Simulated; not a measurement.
## Ge₂Sb₂Te₅: geometry relaxation (part 1 of 3)

The run: geometry relaxation of Ge₂Sb₂Te₅ (P-3m1, 9 atoms in the cell). Method and program: DFT r2SCAN, scalar-relativistic, plane waves, PAW, no spin polarisation.

The structure derives from a Materials Project entry. Figures and captions count atoms from 1; the log counts them from 0 in places.

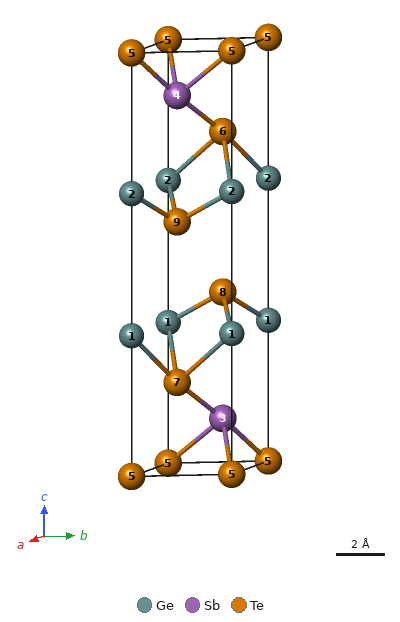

Fig. 1: The starting structure (ball-and-stick view of the cell of the calculation, seen slightly off an axis; atoms are numbered from 1 in the order of the input). Near neighbours in the crystal (not all of them lie inside the picture): Ge has 6 Te at 2.84 to 3.30 Å; Sb has 6 Te at 3.02 to 3.19 Å; Te has 6 Sb at 3.19 Å; Te has 3 Ge at 3.30 Å and 3 Sb at 3.02 Å; Te has 3 Ge at 2.84 Å.

The input:
```yaml
crystal:
  lattice:
    - [4.2648321257, 0.0, 0.0]
    - [-2.1324160628, 3.6934529637, 0.0]
    - [0.0, 0.0, 17.999105]
  atoms:
    - { symbol: Ge, position: [0.0, 0.0, 0.332252] }
    - { symbol: Ge, position: [0.0, 0.0, 0.667748] }
    - { symbol: Sb, position: [0.33333333, 0.66666667, 0.112658] }
    - { symbol: Sb, position: [0.66666667, 0.33333333, 0.887342] }
    - { symbol: Te, position: [0.0, 0.0, 0.0] }
    - { symbol: Te, position: [0.33333333, 0.66666667, 0.790108] }
    - { symbol: Te, position: [0.66666667, 0.33333333, 0.209892] }
    - { symbol: Te, position: [0.33333333, 0.66666667, 0.411045] }
    - { symbol: Te, position: [0.66666667, 0.33333333, 0.588955] }
basis:
  ecutwfc: 500
kpoints:
  mp_grid: { grid: [12, 12, 2] }
hamiltonian:
  xc: r2scan
scf:
  occupations: { method: gaussian, width: 0.1 }
output:
  forces: true
  stress: true
  eigenvalues: true
  write_density: true
  write_potential: true
  elf: true
  volumetric_format: npy
relax:
  adjacent_minimum: "off"
  f_tol: 0.005
  max_steps: 80
  cell: { stress_tol: 0.05 }
```

Machine: 2 threads of Intel Xeon @ 2.50GHz (Skylake/Cascade Lake), 189 GiB of memory available, shared host.

Launch command:
```bash
dft run input.yaml --threads 2 --pin off --max-ram 5120MiB --backend cpu --events-out ev --progress --plain --runs-dir out
```

Log:
```
Engine: dft, x86_64-unknown-linux-gnu
Pseudopotentials: kind: paw
Pseudopotential: Ge, paw, valence charge 14, recommended cutoff 500 eV (meta_gga), Ge.paw
Pseudopotential: Sb, paw, valence charge 15, recommended cutoff 500 eV (meta_gga), Sb.paw
Pseudopotential: Te, paw, valence charge 16, recommended cutoff 500 eV (meta_gga), Te.paw
Functional definition: r2SCAN
  parameter k0 = 0.174
  parameter k1 = 0.065
  parameter a1 = 4.9479
  exchange = r2scan_x(k0 = k0, k1 = k1, a1 = a1)
  correlation = r2scan_c
Crystal: 9 atoms, lattice volume = 283.521 Å³
Basis set: ecut = 500 eV, 7259 PW (Γ), exchange–correlation on 128×128×540 points (64 copies of the dense FFT grid, shifted against one another)
Bands: 83, of which v1, the nominal top of the filled ones, is band 69 counted from 1 (68 counted from 0)
Symmetry: 12 space group operations
Space group: P-3m1 (ITA 164), of the structure as read, at distance tolerance 6.6e-5 Å
k-points: 38 of 288
Non-local potential: Ge, projectors of the file, l = 0: 2, l = 1: 2, l = 2: 3, l = 3: 1
Non-local potential: Sb, projectors of the file, l = 0: 2, l = 1: 2, l = 2: 2, l = 3: 2
Non-local potential: Te, projectors of the file, l = 0: 2, l = 1: 2, l = 2: 2, l = 3: 2
PAW form: soft (Blöchl's): semilocal exchange-correlation on the pseudo side does not see the compensation charge
PAW frozen core: Ge, regenerated for the run's functional (the file was generated under x = pbe(κ = 0.804, μ = 0.2195149727645171), c = pbe(β = 0.06672455060314922))
PAW frozen core: Sb, regenerated for the run's functional (the file was generated under x = pbe(κ = 0.804, μ = 0.2195149727645171), c = pbe(β = 0.06672455060314922))
PAW frozen core: Te, regenerated for the run's functional (the file was generated under x = pbe(κ = 0.804, μ = 0.2195149727645171), c = pbe(β = 0.06672455060314922))
PAW one-centre angular grid: Ge, 590 points (default); XC on 160 Gauss nodes
PAW one-centre angular grid: Sb, 590 points (default); XC on 160 Gauss nodes
PAW one-centre angular grid: Te, 590 points (default); XC on 160 Gauss nodes
Initial density: superposition of atomic densities (neutral atoms: chi_scale 0, normalization atom), corrected by the library's trained network
Initial wavefunctions: pseudopotential atomic-orbital guess
Functional: x = r2scan, c = r2scan; τ floored in thin density (d = 2e-4 eV/Å³)
SCF iter   1: F=—  HF=-56578.744500 eV  |F-HF|=—  |Δ(HF+E_count)|=         —  Δρ=4.63e-3  dr2=2.74e-1  dr2_τ=5.55e-3  ethr=1.77e-3  ⟨swp⟩=7.7  Hψ=12822  notcnv=0  defer=5
preconditioner: auto → LDOS  [metal: Δε(μ)=0.072 eV  Ē_g=8.611 eV  σ=0.100 eV  W_gap=0.39  n_scr=66 (ndim 8)  ℏωp=15.3 eV  f_vac=0.023  D(μ)=0.37/eV (n_scr^D=2)  β→1.0]
SCF iter   2: F=—  HF=-56579.086418 eV  |F-HF|=—  |Δ(HF+E_count)|=   3.42e-1  Δρ=7.91e-3  dr2=6.00e0  dr2_τ=4.22e-3  ethr=1.99e-4  ⟨swp⟩=3.1  Hψ=6754  notcnv=0  defer=266  recentre
SCF iter   3: F=—  HF=-56578.762480 eV  |F-HF|=—  |Δ(HF+E_count)|=   3.24e-1  Δρ=2.75e-3  dr2=1.77e-1  dr2_τ=1.68e-4  ethr=1.99e-4  ⟨swp⟩=3.1  Hψ=6613  notcnv=0  defer=223
SCF iter   4: F=—  HF=-56578.753130 eV  |F-HF|=—  |Δ(HF+E_count)|=   9.35e-3  Δρ=8.98e-4  dr2=3.52e-3  dr2_τ=5.94e-5  ethr=1.28e-4  ⟨swp⟩=1.2  Hψ=3548  notcnv=0  defer=211
SCF iter   5: F=—  HF=-56578.753406 eV  |F-HF|=—  |Δ(HF+E_count)|=   2.76e-4  Δρ=3.44e-4  dr2=1.72e-3  dr2_τ=1.10e-5  ethr=2.55e-6  ⟨swp⟩=2.0  Hψ=3568  notcnv=0  defer=211
SCF iter   6: F=—  HF=-56578.753279 eV  |F-HF|=—  |Δ(HF+E_count)|=   1.27e-4  Δρ=1.54e-4  dr2=1.78e-4  dr2_τ=1.19e-6  ethr=1.25e-6  ⟨swp⟩=2.0  Hψ=3389  notcnv=0  defer=211
SCF iter   7: F=—  HF=-56578.753260 eV  |F-HF|=—  |Δ(HF+E_count)|=   1.85e-5  Δρ=4.35e-5  dr2=1.39e-5  dr2_τ=1.83e-7  ethr=1.29e-7  ⟨swp⟩=2.0  Hψ=3623  notcnv=0  defer=211
SCF iter   8: F=—  HF=-56578.753333 eV  |F-HF|=—  |Δ(HF+E_count)|=   7.33e-5  Δρ=1.47e-5  dr2=4.37e-7  dr2_τ=7.76e-9  ethr=1.01e-8  ⟨swp⟩=2.0  Hψ=3733  notcnv=0  defer=240
SCF iter   9: F=—  HF=-56578.753334 eV  |F-HF|=—  |Δ(HF+E_count)|=   2.39e-7  Δρ=3.52e-6  dr2=1.37e-7  dr2_τ=8.56e-10  ethr=7.25e-11  ⟨swp⟩=17.1  Hψ=26449  notcnv=0
SCF iter  10: F=-56578.753334 eV  HF=-56578.753334 eV  |F-HF|=1.28e-9  |Δ(HF+E_count)|=   1.21e-9  Δρ=9.81e-7  dr2=2.36e-9  dr2_τ=8.38e-11  ethr=7.25e-11  ⟨swp⟩=8.1  Hψ=18251  notcnv=0
SCF 1 converged in 10 iterations: F = -56578.753334 eV  dr2 = 2.36e-9
  greatest PAW one-centre occupation: 0.998 electrons in one spin orbital (limit 2), on the Ge atom at site 1 (counted from 0), in its partial waves of l = 2
relax step   1: F+E_penalty+E_count = -56578.75333367 eV  Δ(F+E_penalty+E_count) = +0.000e0 eV  max|allowed force component| = 1.913e-1 eV/Å  Δτ_max = 0.0000 Å  P = -0.855 GPa  Ω = 283.521 Å³  (10 SCF iters, dr2 threshold 1.00e-7 eV, accepted)
Crystal: 9 atoms, lattice volume = 279.177 Å³
Basis set: ecut = 500 eV, 7139 PW (Γ), exchange–correlation on 128×128×540 points (64 copies of the dense FFT grid, shifted against one another)
Initial density: handed on by an earlier stage of this run
Initial wavefunctions: those handed on with the density
iter 1 solved again at ethr=2.65e-5 eV; its pass at ethr=3.10e-3 eV (dr2=3.66e-2 eV) is discarded
SCF iter   1: F=—  HF=-56578.465059 eV  |F-HF|=—  |Δ(HF+E_count)|=         —  Δρ=3.17e-3  dr2=3.67e-2  dr2_τ=3.82e-1  ethr=2.65e-5  ⟨swp⟩=1.3  Hψ=17216  notcnv=0
preconditioner: auto → LDOS  [metal: Δε(μ)=0.043 eV  Ē_g=8.762 eV  σ=0.100 eV  W_gap=0.24  n_scr=66 (ndim 8)  ℏωp=15.4 eV  f_vac=0.037  D(μ)=0.76/eV (n_scr^D=4)  β→1.0]
SCF iter   2: F=—  HF=-56578.768136 eV  |F-HF|=—  |Δ(HF+E_count)|=   3.03e-1  Δρ=2.28e-3  dr2=2.33e-1  dr2_τ=3.68e-4  ethr=2.65e-5  ⟨swp⟩=2.3  Hψ=5490  notcnv=0  recentre
SCF iter   3: F=—  HF=-56578.752950 eV  |F-HF|=—  |Δ(HF+E_count)|=   1.52e-2  Δρ=1.81e-3  dr2=5.81e-2  dr2_τ=7.42e-5  ethr=2.65e-5  ⟨swp⟩=2.2  Hψ=5326  notcnv=0
SCF iter   4: F=—  HF=-56578.751025 eV  |F-HF|=—  |Δ(HF+E_count)|=   1.92e-3  Δρ=5.02e-4  dr2=1.28e-3  dr2_τ=1.44e-5  ethr=2.65e-5  ⟨swp⟩=1.0  Hψ=3648  notcnv=0
SCF iter   5: F=—  HF=-56578.751291 eV  |F-HF|=—  |Δ(HF+E_count)|=   2.65e-4  Δρ=2.58e-4  dr2=1.85e-3  dr2_τ=7.66e-6  ethr=9.24e-7  ⟨swp⟩=2.0  Hψ=3704  notcnv=0
SCF iter   6: F=—  HF=-56578.751079 eV  |F-HF|=—  |Δ(HF+E_count)|=   2.12e-4  Δρ=5.18e-5  dr2=1.56e-5  dr2_τ=3.93e-7  ethr=9.24e-7  ⟨swp⟩=2.0  Hψ=3394  notcnv=0
SCF iter   7: F=—  HF=-56578.751158 eV  |F-HF|=—  |Δ(HF+E_count)|=   7.93e-5  Δρ=2.05e-5  dr2=1.78e-6  dr2_τ=4.01e-8  ethr=1.13e-8  ⟨swp⟩=2.0  Hψ=3758  notcnv=0
SCF iter   8: F=-56578.751158 eV  HF=-56578.751158 eV  |F-HF|=8.88e-8  |Δ(HF+E_count)|=   3.96e-7  Δρ=7.07e-6  dr2=2.72e-7  dr2_τ=3.32e-9  ethr=6.52e-10  ⟨swp⟩=15.5  Hψ=27127  notcnv=0
SCF 2 converged in 8 iterations: F = -56578.751158 eV  dr2 = 2.72e-7
relax step   2: F+E_penalty+E_count = -56578.75115815 eV  Δ(F+E_penalty+E_count) = +2.176e-3 eV  max|allowed force component| = 2.550e-1 eV/Å  Δτ_max = 0.1145 Å  P = +0.932 GPa  Ω = 279.177 Å³  energy of the carried Pulay correction = +5.124e-4 eV  (8 SCF iters, dr2 threshold 9.00e-7 eV, rejected (line search))
Crystal: 9 atoms, lattice volume = 280.108 Å³
iter 1 solved again at ethr=1.24e-5 eV; its pass at ethr=3.10e-3 eV (dr2=1.70e-2 eV) is discarded
SCF iter   1: F=—  HF=-56578.646381 eV  |F-HF|=—  |Δ(HF+E_count)|=         —  Δρ=2.23e-3  dr2=1.79e-2  dr2_τ=1.75e-1  ethr=1.24e-5  ⟨swp⟩=2.3  Hψ=14189  notcnv=0
preconditioner: auto → LDOS  [metal: Δε(μ)=0.028 eV  Ē_g=8.683 eV  σ=0.100 eV  W_gap=0.15  n_scr=66 (ndim 8)  ℏωp=15.4 eV  f_vac=0.029  D(μ)=0.90/eV (n_scr^D=4)  β→1.0]
SCF iter   2: F=—  HF=-56578.781459 eV  |F-HF|=—  |Δ(HF+E_count)|=   1.35e-1  Δρ=1.89e-3  dr2=6.91e-2  dr2_τ=1.56e-4  ethr=1.24e-5  ⟨swp⟩=2.3  Hψ=6193  notcnv=0  recentre
SCF iter   3: F=—  HF=-56578.774066 eV  |F-HF|=—  |Δ(HF+E_count)|=   7.39e-3  Δρ=9.48e-4  dr2=1.16e-2  dr2_τ=3.26e-5  ethr=1.24e-5  ⟨swp⟩=2.9  Hψ=5441  notcnv=0
SCF iter   4: F=—  HF=-56578.774038 eV  |F-HF|=—  |Δ(HF+E_count)|=   2.87e-5  Δρ=4.73e-4  dr2=3.39e-3  dr2_τ=1.08e-5  ethr=8.37e-6  ⟨swp⟩=1.8  Hψ=3301  notcnv=0
SCF iter   5: F=—  HF=-56578.774192 eV  |F-HF|=—  |Δ(HF+E_count)|=   1.55e-4  Δρ=2.65e-4  dr2=1.38e-3  dr2_τ=4.98e-6  ethr=2.46e-6  ⟨swp⟩=1.4  Hψ=3311  notcnv=0
SCF iter   6: F=—  HF=-56578.774018 eV  |F-HF|=—  |Δ(HF+E_count)|=   1.74e-4  Δρ=1.21e-4  dr2=1.34e-4  dr2_τ=4.87e-7  ethr=1.00e-6  ⟨swp⟩=2.0  Hψ=3390  notcnv=0
SCF iter   7: F=—  HF=-56578.774006 eV  |F-HF|=—  |Δ(HF+E_count)|=   1.25e-5  Δρ=4.70e-5  dr2=2.22e-5  dr2_τ=5.95e-8  ethr=9.70e-8  ⟨swp⟩=1.5  Hψ=3193  notcnv=0
SCF iter   8: F=—  HF=-56578.773997 eV  |F-HF|=—  |Δ(HF+E_count)|=   8.58e-6  Δρ=1.05e-5  dr2=7.68e-7  dr2_τ=4.02e-9  ethr=1.61e-8  ⟨swp⟩=2.0  Hψ=3702  notcnv=0
SCF iter   9: F=—  HF=-56578.774072 eV  |F-HF|=—  |Δ(HF+E_count)|=   7.45e-5  Δρ=3.31e-6  dr2=1.04e-7  dr2_τ=6.38e-10  ethr=5.56e-10  ⟨swp⟩=2.0  Hψ=4009  notcnv=0
SCF iter  10: F=—  HF=-56578.774072 eV  |F-HF|=—  |Δ(HF+E_count)|=   1.78e-9  Δρ=1.56e-6  dr2=1.84e-8  dr2_τ=7.29e-11  ethr=7.51e-11  ⟨swp⟩=2.0  Hψ=3441  notcnv=0
SCF iter  11: F=—  HF=-56578.774072 eV  |F-HF|=—  |Δ(HF+E_count)|=  8.00e-10  Δρ=2.51e-7  dr2=2.76e-10  dr2_τ=4.87e-12  ethr=1.34e-11  ⟨swp⟩=2.0  Hψ=3823  notcnv=0
SCF iter  12: F=-56578.774072 eV  HF=-56578.774072 eV  |F-HF|=1.46e-11  |Δ(HF+E_count)|=  1.31e-10  Δρ=6.98e-8  dr2=2.29e-11  dr2_τ=4.45e-13  ethr=1.00e-12  ⟨swp⟩=8.6  Hψ=16323  notcnv=0
SCF 3 converged in 12 iterations: F = -56578.774072 eV  dr2 = 2.29e-11
relax step   3: F+E_penalty+E_count = -56578.77407198 eV  Δ(F+E_penalty+E_count) = -2.074e-2 eV  max|allowed force component| = 2.444e-2 eV/Å  Δτ_max = 0.0356 Å  P = +0.111 GPa  Ω = 280.108 Å³  energy of the carried Pulay correction = +4.020e-4 eV  (12 SCF iters, accepted)
Crystal: 9 atoms, lattice volume = 282.524 Å³
Basis set: ecut = 500 eV, 7213 PW (Γ), exchange–correlation on 128×128×540 points (64 copies of the dense FFT grid, shifted against one another)
iter 1 solved again at ethr=4.98e-6 eV; its pass at ethr=3.10e-3 eV (dr2=6.87e-3 eV) is discarded
SCF iter   1: F=—  HF=-56578.687458 eV  |F-HF|=—  |Δ(HF+E_count)|=         —  Δρ=1.59e-3  dr2=6.70e-3  dr2_τ=9.37e-2  ethr=4.98e-6  ⟨swp⟩=2.4  Hψ=14939  notcnv=0
preconditioner: auto → LDOS  [metal: Δε(μ)=0.064 eV  Ē_g=8.683 eV  σ=0.100 eV  W_gap=0.34  n_scr=68 (ndim 8)  ℏωp=15.3 eV  f_vac=0.038  D(μ)=0.52/eV (n_scr^D=2)  β→1.0]
SCF iter   2: F=—  HF=-56578.778684 eV  |F-HF|=—  |Δ(HF+E_count)|=   9.12e-2  Δρ=1.41e-3  dr2=4.00e-2  dr2_τ=7.87e-5  ethr=4.86e-6  ⟨swp⟩=2.8  Hψ=5868  notcnv=0  recentre
SCF iter   3: F=—  HF=-56578.774168 eV  |F-HF|=—  |Δ(HF+E_count)|=   4.52e-3  Δρ=7.58e-4  dr2=3.96e-3  dr2_τ=1.84e-5  ethr=4.86e-6  ⟨swp⟩=2.1  Hψ=5063  notcnv=0
SCF iter   4: F=—  HF=-56578.774461 eV  |F-HF|=—  |Δ(HF+E_count)|=   2.94e-4  Δρ=3.37e-4  dr2=2.59e-3  dr2_τ=7.53e-6  ethr=2.87e-6  ⟨swp⟩=2.0  Hψ=3425  notcnv=0
SCF iter   5: F=—  HF=-56578.774559 eV  |F-HF|=—  |Δ(HF+E_count)|=   9.80e-5  Δρ=2.62e-4  dr2=1.43e-3  dr2_τ=4.28e-6  ethr=1.88e-6  ⟨swp⟩=2.0  Hψ=3486  notcnv=0
SCF iter   6: F=—  HF=-56578.774374 eV  |F-HF|=—  |Δ(HF+E_count)|=   1.85e-4  Δρ=1.18e-4  dr2=8.95e-5  dr2_τ=2.68e-7  ethr=1.04e-6  ⟨swp⟩=2.0  Hψ=3340  notcnv=0
SCF iter   7: F=—  HF=-56578.774357 eV  |F-HF|=—  |Δ(HF+E_count)|=   1.71e-5  Δρ=5.01e-5  dr2=1.17e-5  dr2_τ=2.79e-8  ethr=6.48e-8  ⟨swp⟩=2.0  Hψ=3575  notcnv=0
SCF iter   8: F=—  HF=-56578.774421 eV  |F-HF|=—  |Δ(HF+E_count)|=   6.43e-5  Δρ=1.31e-5  dr2=5.96e-7  dr2_τ=5.07e-9  ethr=8.47e-9  ⟨swp⟩=2.0  Hψ=4296  notcnv=0
SCF iter   9: F=—  HF=-56578.774421 eV  |F-HF|=—  |Δ(HF+E_count)|=   5.02e-8  Δρ=2.24e-6  dr2=4.41e-8  dr2_τ=2.94e-10  ethr=4.32e-10  ⟨swp⟩=2.0  Hψ=4458  notcnv=0
SCF iter  10: F=-56578.774421 eV  HF=-56578.774421 eV  |F-HF|=2.95e-9  |Δ(HF+E_count)|=   2.13e-9  Δρ=9.06e-7  dr2=5.07e-9  dr2_τ=5.59e-11  ethr=2.71e-11  ⟨swp⟩=10.7  Hψ=20138  notcnv=0
SCF 4 converged in 10 iterations: F = -56578.774421 eV  dr2 = 5.07e-9
relax step   4: F+E_penalty+E_count = -56578.77442120 eV  Δ(F+E_penalty+E_count) = -3.492e-4 eV  max|allowed force component| = 4.590e-2 eV/Å  Δτ_max = 0.0584 Å  P = +0.055 GPa  Ω = 282.524 Å³  energy of the carried Pulay correction = +1.169e-4 eV  (10 SCF iters, dr2 threshold 3.73e-8 eV, accepted)
Crystal: 9 atoms, lattice volume = 283.188 Å³
iter 1 solved again at ethr=9.28e-8 eV; its pass at ethr=3.10e-3 eV (dr2=1.28e-4 eV) is discarded
```

Run time: the r2SCAN cell relaxation behind this (9 atoms in its input) needed 17 min on 2 threads of Intel Xeon at 2.5 GHz (Skylake/Cascade Lake). The machine was shared, so the time is rough. The program was a development build.
